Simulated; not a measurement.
Geometry relaxation of Mg5Al (part 1 of 2)

Mg5Al (C2/m, 6 atoms in the cell), computed with DFT r2SCAN, scalar-relativistic, plane waves, PAW, no spin polarisation.

The structure derives from a Materials Project entry. It belongs to a series of runs on one base structure; here: 5 of 6 Al sites taken by Mg, cell and atoms relaxed. Figures and captions count atoms from 1; the log counts them from 0 in places.

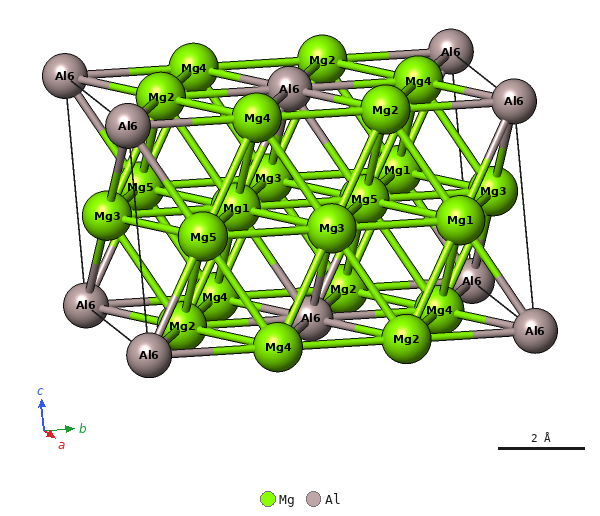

Figure 1. The starting structure (ball-and-stick view of the cell 2 times as large as that of the calculation, set on its symmetry axes, seen slightly off an axis; atoms are numbered from 1 in the order of the input). An atom can appear more than once, as a periodic image.

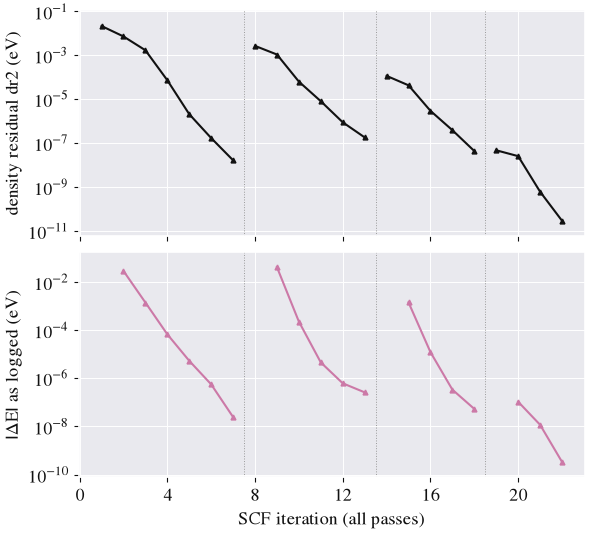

Figure 2. Convergence of the self-consistent field: density residual dr2 and size of the energy change against the SCF iteration. The dotted lines part the SCF passes of the relaxation: geometry steps, rejected trials and re-solves on a re-selected basis. The passes take 7, 6, 5 and 4 iterations.

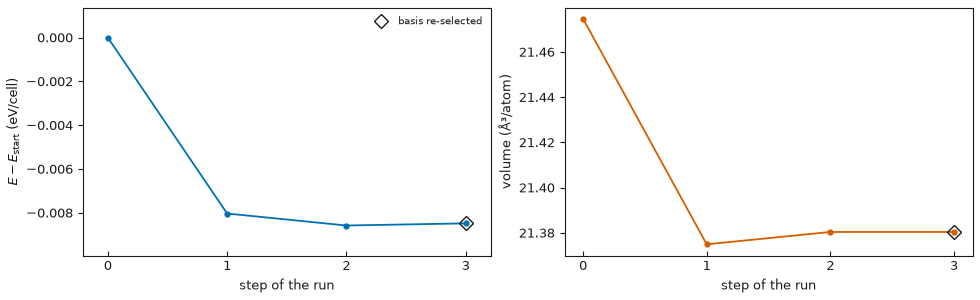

Figure 3. Progress of the relaxation, step by step (the first geometry is step 0 here and step 1 in the log).

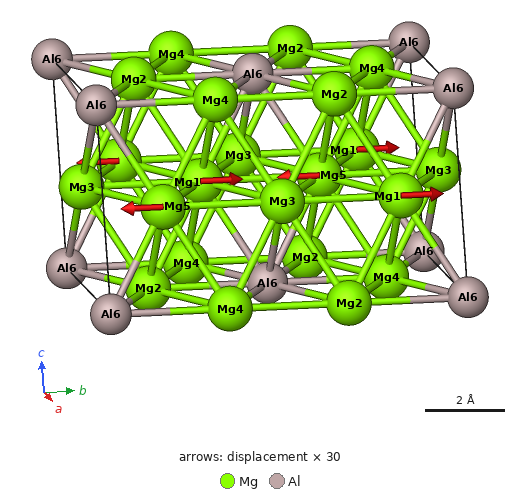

Figure 4. The starting structure with the displacements (without the part carried along by the change of the cell) as red arrows, magnified 30 times (ball-and-stick view of the cell 2 times as large as that of the calculation, set on its symmetry axes, seen slightly off an axis). The largest moves relative to the cell, 0.038 Å, are those of Mg1 and Mg5. Al stays in place. The volume changes by −0.4 %, with a 5.404 → 5.387 Å (−0.3 %), b 9.360 → 9.359 Å (0.0 %), c 5.404 → 5.383 Å (−0.4 %), β 109.5° → 109.0°. Among the contacts that change: Mg1–Mg5 3.120 → 3.044 Å, Mg1–Mg3 3.120 → 3.157 Å, Mg1–Al6 3.120 → 3.092 Å, Mg1–Mg2 3.120 → 3.129 Å. The space group stays C2/m (No. 12). The energy falls by 8.6 meV per cell of the calculation in 2 geometry steps. The largest force component goes from 0.13 to 0.00057 eV/Å. The pressure goes from −0.19 to 0.00 GPa. A last SCF at the same geometry on a re-selected plane-wave basis shifts the energy by +0.1 meV per cell of the calculation. (Atoms are counted from 1 in the order of the input.)

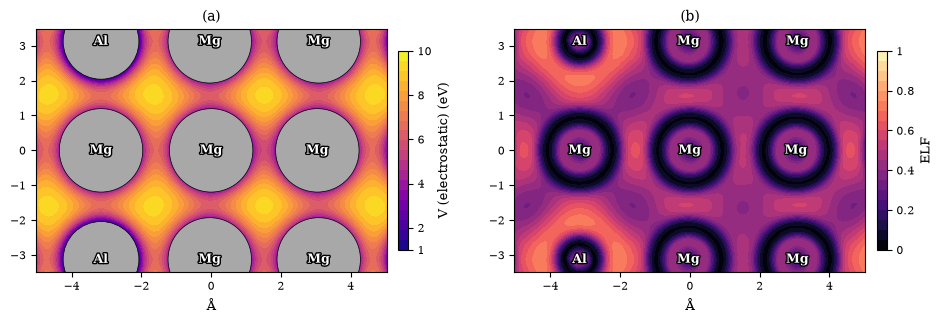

Figure 5. (a) electrostatic potential (local pseudopotential plus Hartree) felt by an electron; (b) ELF on the (101̄) plane of the conventional cell. Grey discs, where drawn, cover atomic cores. Atoms in the plane: Mg and Al. Mg–Mg (3.04 Å): the ELF is about 0.50 at the midpoint, which marks nearly free electrons, as in a simple metal. Mg–Al (3.12 Å): the ELF is about 0.65 at the midpoint (metallic bonding. Mg–Mg (3.16 Å): the ELF peaks at about 0.60 between the atoms. Outside the cores the potential energy rises away from the atoms and is highest about 2.1 Å from the nearest atoms; outside the discs it spans about 8 eV, and its zero is arbitrary. The fields are those of the smooth PAW valence density.

The input that produced these results follows, with the program's output.

### Input file
```yaml
crystal:
  lattice:
    - [2.2061347905, -4.4122695809, -2.2061347905]
    - [4.4122695809, -2.2061347905, 2.2061347905]
    - [-2.2061347905, -4.4122695809, 2.2061347905]
  atoms:
    - { symbol: Mg, position: [0.8333333333, 0.3333333333, 0.5] }
    - { symbol: Mg, position: [0.6666666667, 0.6666666667, 0.0] }
    - { symbol: Mg, position: [0.5, 0.0, 0.5] }
    - { symbol: Mg, position: [0.3333333333, 0.3333333333, 0.0] }
    - { symbol: Mg, position: [0.1666666667, 0.6666666667, 0.5] }
    - { symbol: Al, position: [0.0, 0.0, 0.0] }
basis:
  ecutwfc: 500
kpoints:
  mp_grid: { grid: [8, 8, 8] }
hamiltonian:
  xc: r2scan
scf:
  occupations: { method: gaussian, width: 0.1 }
output:
  forces: true
  stress: true
  eigenvalues: true
  write_density: true
  write_potential: true
  elf: true
  volumetric_format: npy
relax:
  adjacent_minimum: "off"
  f_tol: 0.015
  max_steps: 60
  cell: { stress_tol: 0.15 }
```

Command:
```bash
dft run input.yaml --threads 1 --pin off --max-ram 2560MiB --backend cpu --events-out ev --progress --plain --runs-dir out
```

### The program's output
```
Engine: dft, x86_64-unknown-linux-gnu
Pseudopotentials: kind: paw
Pseudopotential: Mg, paw, valence charge 10, recommended cutoff 500 eV (meta_gga), Mg.paw
Pseudopotential: Al, paw, valence charge 3, recommended cutoff 500 eV (meta_gga), Al.paw
Functional definition: r2SCAN
  parameter k0 = 0.174
  parameter k1 = 0.065
  parameter a1 = 4.9479
  exchange = r2scan_x(k0 = k0, k1 = k1, a1 = a1)
  correlation = r2scan_c
Crystal: 6 atoms, lattice volume = 128.848 Å³
Basis set: ecut = 500 eV, 3225 PW (Γ), exchange–correlation on 160×160×160 points (64 copies of the dense FFT grid, shifted against one another)
Bands: 33, of which v1, the nominal top of the filled ones, is band 27 counted from 1 (26 counted from 0)
Symmetry: 4 space group operations
Space group: C2/m (ITA 12), of the structure as read, at distance tolerance 5.1e-5 Å
k-points: 150 of 512
Non-local potential: Mg, projectors of the file, l = 0: 3, l = 1: 2, l = 2: 1
Non-local potential: Al, projectors of the file, l = 0: 2, l = 1: 2, l = 2: 1
PAW form: soft (Blöchl's): semilocal exchange-correlation on the pseudo side does not see the compensation charge
PAW frozen core: Mg, regenerated for the run's functional (the file was generated under x = pbe(κ = 0.804, μ = 0.2195149727645171), c = pbe(β = 0.06672455060314922))
PAW frozen core: Al, regenerated for the run's functional (the file was generated under x = pbe(κ = 0.804, μ = 0.2195149727645171), c = pbe(β = 0.06672455060314922))
PAW one-centre angular grid: Mg, 302 points (default); XC on 224 Gauss nodes
PAW one-centre angular grid: Al, 302 points (default); XC on 160 Gauss nodes
Initial density: superposition of atomic densities (neutral atoms: chi_scale 0, normalization atom), corrected by the library's trained network
Initial wavefunctions: pseudopotential atomic-orbital guess
Functional: x = r2scan, c = r2scan; τ floored in thin density (d = 2e-4 eV/Å³)
SCF iter   1: F=—  HF=-10172.237224 eV  |F-HF|=—  |Δ(HF+E_count)|=         —  Δρ=6.87e-3  dr2=2.15e-2  dr2_τ=3.81e-3  ethr=1.77e-3  ⟨swp⟩=8.0  Hψ=21549  notcnv=0
preconditioner: auto → Kerker (q_TF=auto, 2.353 Å⁻¹)  [metal: Δε(μ)=0.012 eV  Ē_g=5.802 eV  σ=0.100 eV  W_gap=0.07  n_scr=20 (ndim 8)  ℏωp=11.8 eV  f_vac=0.000  D(μ)=2.24/eV (n_scr^D=12)]
SCF iter   2: F=—  HF=-10172.265944 eV  |F-HF|=—  |Δ(HF+E_count)|=   2.87e-2  Δρ=3.08e-3  dr2=7.20e-3  dr2_τ=1.36e-4  ethr=4.06e-5  ⟨swp⟩=2.0  Hψ=10891  notcnv=0  defer=209
SCF iter   3: F=—  HF=-10172.267349 eV  |F-HF|=—  |Δ(HF+E_count)|=   1.40e-3  Δρ=1.01e-3  dr2=1.69e-3  dr2_τ=1.92e-5  ethr=1.36e-5  ⟨swp⟩=3.0  Hψ=8862  notcnv=0  defer=209
SCF iter   4: F=—  HF=-10172.267416 eV  |F-HF|=—  |Δ(HF+E_count)|=   6.71e-5  Δρ=1.95e-4  dr2=7.28e-5  dr2_τ=8.81e-7  ethr=3.19e-6  ⟨swp⟩=1.1  Hψ=4756  notcnv=0  defer=209
SCF iter   5: F=—  HF=-10172.267411 eV  |F-HF|=—  |Δ(HF+E_count)|=   5.31e-6  Δρ=4.25e-5  dr2=2.07e-6  dr2_τ=6.99e-8  ethr=1.37e-7  ⟨swp⟩=2.0  Hψ=5646  notcnv=0  defer=209
SCF iter   6: F=—  HF=-10172.267411 eV  |F-HF|=—  |Δ(HF+E_count)|=   5.59e-7  Δρ=8.44e-6  dr2=1.69e-7  dr2_τ=3.03e-10  ethr=3.91e-9  ⟨swp⟩=3.0  Hψ=8950  notcnv=0  defer=209
SCF iter   7: F=-10172.267411 eV  HF=-10172.267411 eV  |F-HF|=4.35e-9  |Δ(HF+E_count)|=   2.45e-8  Δρ=2.69e-6  dr2=1.64e-8  dr2_τ=1.14e-10  ethr=1.89e-10  ⟨swp⟩=11.5  Hψ=29215  notcnv=0
SCF 1 converged in 7 iterations: F = -10172.267411 eV  dr2 = 1.64e-8
  greatest PAW one-centre occupation: 1.000 electrons in one spin orbital (limit 2), on the Mg atom at site 4 (counted from 0), in its partial waves of l = 0
relax step   1: F+E_penalty+E_count = -10172.26741121 eV  Δ(F+E_penalty+E_count) = +0.000e0 eV  max|allowed force component| = 1.347e-1 eV/Å  Δτ_max = 0.0000 Å  P = -0.188 GPa  Ω = 128.848 Å³  (7 SCF iters, dr2 threshold 1.00e-7 eV, accepted)
Crystal: 6 atoms, lattice volume = 128.250 Å³
Initial density: handed on by an earlier stage of this run
Initial wavefunctions: those handed on with the density
iter 1 solved again at ethr=5.49e-6 eV; its pass at ethr=3.10e-3 eV (dr2=2.91e-3 eV) is discarded
SCF iter   1: F=—  HF=-10172.234483 eV  |F-HF|=—  |Δ(HF+E_count)|=         —  Δρ=8.78e-4  dr2=2.67e-3  dr2_τ=2.06e-2  ethr=5.49e-6  ⟨swp⟩=2.4  Hψ=26196  notcnv=0
preconditioner: auto → Kerker (q_TF=auto, 2.355 Å⁻¹)  [metal: Δε(μ)=0.006 eV  Ē_g=5.816 eV  σ=0.100 eV  W_gap=0.03  n_scr=20 (ndim 8)  ℏωp=11.8 eV  f_vac=0.000  D(μ)=2.16/eV (n_scr^D=12)]
SCF iter   2: F=—  HF=-10172.275675 eV  |F-HF|=—  |Δ(HF+E_count)|=   4.12e-2  Δρ=6.34e-4  dr2=1.08e-3  dr2_τ=5.31e-6  ethr=5.04e-6  ⟨swp⟩=2.0  Hψ=9490  notcnv=0
SCF iter   3: F=—  HF=-10172.275449 eV  |F-HF|=—  |Δ(HF+E_count)|=   2.26e-4  Δρ=1.87e-4  dr2=6.30e-5  dr2_τ=2.95e-6  ethr=2.05e-6  ⟨swp⟩=2.0  Hψ=5772  notcnv=0
SCF iter   4: F=—  HF=-10172.275444 eV  |F-HF|=—  |Δ(HF+E_count)|=   4.54e-6  Δρ=1.01e-4  dr2=8.04e-6  dr2_τ=1.83e-7  ethr=1.19e-7  ⟨swp⟩=2.0  Hψ=5779  notcnv=0
SCF iter   5: F=—  HF=-10172.275444 eV  |F-HF|=—  |Δ(HF+E_count)|=   6.19e-7  Δρ=2.76e-5  dr2=8.84e-7  dr2_τ=2.10e-8  ethr=1.52e-8  ⟨swp⟩=2.0  Hψ=5823  notcnv=0
SCF iter   6: F=-10172.275444 eV  HF=-10172.275444 eV  |F-HF|=7.03e-9  |Δ(HF+E_count)|=   2.60e-7  Δρ=1.16e-5  dr2=1.81e-7  dr2_τ=2.56e-9  ethr=1.13e-9  ⟨swp⟩=9.0  Hψ=30219  notcnv=0
SCF 2 converged in 6 iterations: F = -10172.275444 eV  dr2 = 1.81e-7
relax step   2: F+E_penalty+E_count = -10172.27544389 eV  Δ(F+E_penalty+E_count) = -8.033e-3 eV  max|allowed force component| = 3.468e-2 eV/Å  Δτ_max = 0.0466 Å  P = +0.013 GPa  Ω = 128.250 Å³  energy of the carried Pulay correction = +9.688e-5 eV  (6 SCF iters, dr2 threshold 6.00e-7 eV, accepted)
Crystal: 6 atoms, lattice volume = 128.282 Å³
Basis set: ecut = 500 eV, 3227 PW (Γ), exchange–correlation on 160×160×160 points (64 copies of the dense FFT grid, shifted against one another)
iter 1 solved again at ethr=2.35e-7 eV; its pass at ethr=3.10e-3 eV (dr2=1.24e-4 eV) is discarded
```

The r2SCAN cell relaxation behind this (6 atoms in its input) took 3.3 min (wall time) on one thread of AMD EPYC 7R43 (Zen 3), with a peak memory of 1.1 GiB. The host was shared, and the program was a development build.
